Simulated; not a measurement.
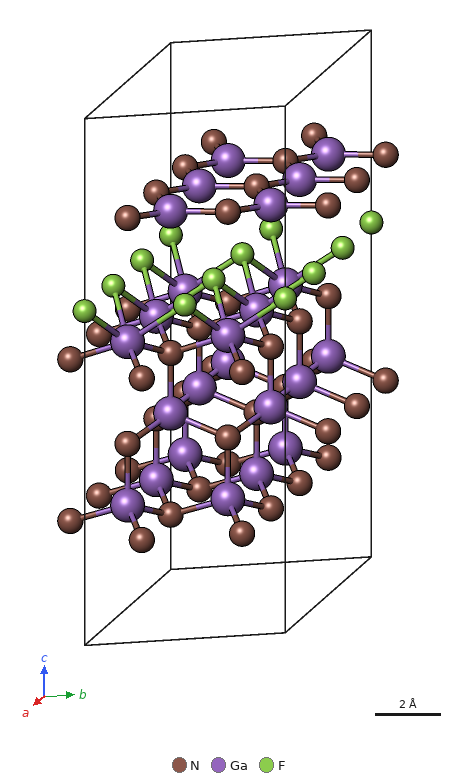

Fig. 1: The input geometry (ball-and-stick view of the 3 × 2 repeat of the cell, with the vacuum cut short, seen slightly off an axis; bonded neighbours outside the cell are drawn too). An atom can appear more than once, as a periodic image.

**Run report: Ga4N4F, single-point calculation (part 1 of 3)**

System: Ga4N4F (slab, 9 atoms in the cell).
Method: DFT, PBEsol, plane waves, PAW, spin-polarised.

The structure derives from an entry of the Crystallography Open Database. Figures and captions count atoms from 1; the log counts them from 0 in places.

Input file
```yaml
crystal:
  lattice:
    - [3.1825784922, 0.0, 0.0]
    - [-1.5912892461, 2.7561938238, 0.0]
    - [0.0, 0.0, 27.4179595832]
  atoms:
    - { symbol: "N", position: [0.3333333333, 0.6666666667, 0.3100157754] }
    - { symbol: Ga, position: [0.6666666667, 0.3333333333, 0.3333515916] }
    - { symbol: "N", position: [0.6666666667, 0.3333333333, 0.404578357] }
    - { symbol: Ga, position: [0.3333333333, 0.6666666667, 0.4279141731] }
    - { symbol: "N", position: [0.3333333333, 0.6666666667, 0.4980002017] }
    - { symbol: Ga, position: [0.6666666667, 0.3333333333, 0.5233936844] }
    - { symbol: "N", position: [0.6666666667, 0.3333333333, 0.6672099484] }
    - { symbol: Ga, position: [0.3333333333, 0.6666666667, 0.6628850349] }
    - { symbol: F, position: [0.0, 0.0, 0.5712423809], spin: 1.0 }
basis:
  ecutwfc: 420
  precision: f64
kpoints:
  mp_grid: { grid: [9, 9, 1] }
hamiltonian:
  xc: pbesol
scf:
  occupations: { method: gaussian, width: 0.05 }
  eigensolver: { kind: davidson }
output:
  forces: true
  eigenvalues: true
magnetization:
  spin_polarized: true
efield:
  axis: 3
  dipole_correction: true
  ramp_width: 0.04
```

Hardware: 2 threads of AMD EPYC (Zen 3), 32 GiB of memory available, shared host.

Run as:
```bash
dft run input.yaml --threads 2 --pin off --max-ram 5120MiB --backend cpu --events-out ev --progress --plain --runs-dir out
```

What the program printed
```
Engine: dft, x86_64-unknown-linux-gnu
Pseudopotentials: kind: paw
Pseudopotential: N, paw, valence charge 5, recommended cutoff 420 eV (normal), N.paw
Pseudopotential: Ga, paw, valence charge 13, recommended cutoff 420 eV (normal), Ga.paw
Pseudopotential: F, paw, valence charge 7, recommended cutoff 420 eV (normal), F.paw
Functional definition: PBEsol
  exchange = pbesol_x
  correlation = pbesol_c
Crystal: 9 atoms, lattice volume = 240.505 Å³
Basis set: ecut = 420 eV, 4723 PW (Γ), exchange–correlation on 48×48×384 points (8 copies of the dense FFT grid, shifted against one another)
Bands: 49, of which v1, the nominal top of the filled ones, is band 40 counted from 1 (39 counted from 0)
Symmetry: 6 space group operations
k-points: 12 of 81 (time reversal used)
Non-local potential: N, projectors of the file, l = 0: 2, l = 1: 2, l = 2: 1
Non-local potential: Ga, projectors of the file, l = 0: 2, l = 1: 2, l = 2: 3, l = 3: 1
Non-local potential: F, projectors of the file, l = 0: 2, l = 1: 2, l = 2: 1
PAW form: soft (Blöchl's): semilocal exchange-correlation on the pseudo side does not see the compensation charge
PAW frozen core: N, regenerated for the run's functional, and the local potential with it (the file was generated under x = pbe(κ = 0.804, μ = 0.2195149727645171), c = pbe(β = 0.06672455060314922))
PAW frozen core: Ga, regenerated for the run's functional, and the local potential with it (the file was generated under x = pbe(κ = 0.804, μ = 0.2195149727645171), c = pbe(β = 0.06672455060314922))
PAW frozen core: F, regenerated for the run's functional, and the local potential with it (the file was generated under x = pbe(κ = 0.804, μ = 0.2195149727645171), c = pbe(β = 0.06672455060314922))
PAW one-centre angular grid: N, 110 points (default); XC on 64 Gauss nodes
PAW one-centre angular grid: Ga, 590 points (default); XC on 64 Gauss nodes
PAW one-centre angular grid: F, 110 points (default); XC on 64 Gauss nodes
Starting moments: Σ|m| = 1 μB on 1 of 9 sites
Initial wavefunctions: pseudopotential atomic-orbital guess
Functional: x = pbesol(κ = 0.804, μ = 0.12345679012345678), c = pbesol(β = 0.046)
iter 1 solved again at ethr=3.41e-2 eV; its pass at ethr=1.00e-1 eV (dr2=2.70e1 eV) is discarded
```

Time and hardware: the run behind this (9 atoms in its input) took 64 s on 2 threads of AMD EPYC 7R43 (Zen 3). The machine was shared with other jobs. The program was a development build.
